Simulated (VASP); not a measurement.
# SiO₂: density of states

SiO₂, trigonal, space group P3₂21 (No. 154), with a = 4.924 Å and c = 5.418 Å. Computed with r²SCAN in VASP (a plane-wave cutoff of 520 eV and 11 × 11 × 9 k-points). The cell was relaxed with r²SCAN. Zero is the top of the valence band.

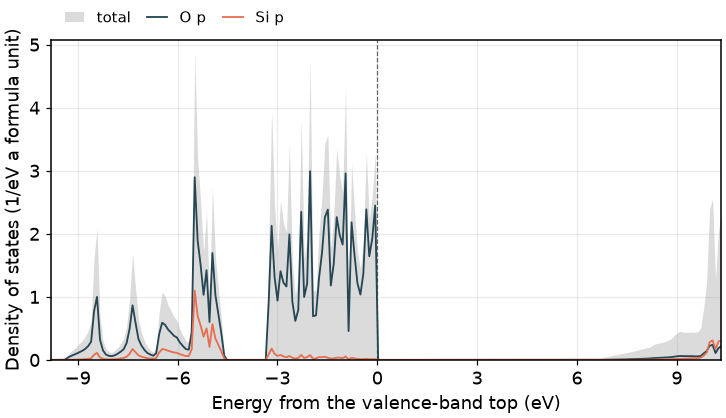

A gap of 6.59 eV parts the filled from the empty states on this mesh. From about −3.3 eV up to zero the filled states follow one another without a break and hold 8 electrons a formula unit; taken together they are mostly O p (about 65 %). The next group, from −9.3 to −4.6 eV, holds 4 electrons: mostly O p (about 55 %), then Si p (15 %). The run's other 4 electrons a formula unit lie deeper. Gaps from r²SCAN tend to fall short of measured ones. Shares are parts of the total, and like the curves by orbital they count only what lies inside spheres round the atoms.

The run (VASP, SCF and DOS, r2SCAN, SiO2, 9 atoms, k-mesh 11×11×9, cutoff 520 eV) took 21 min on 2 MPI ranks of AMD EPYC 7R43 (Zen 3), shared host.
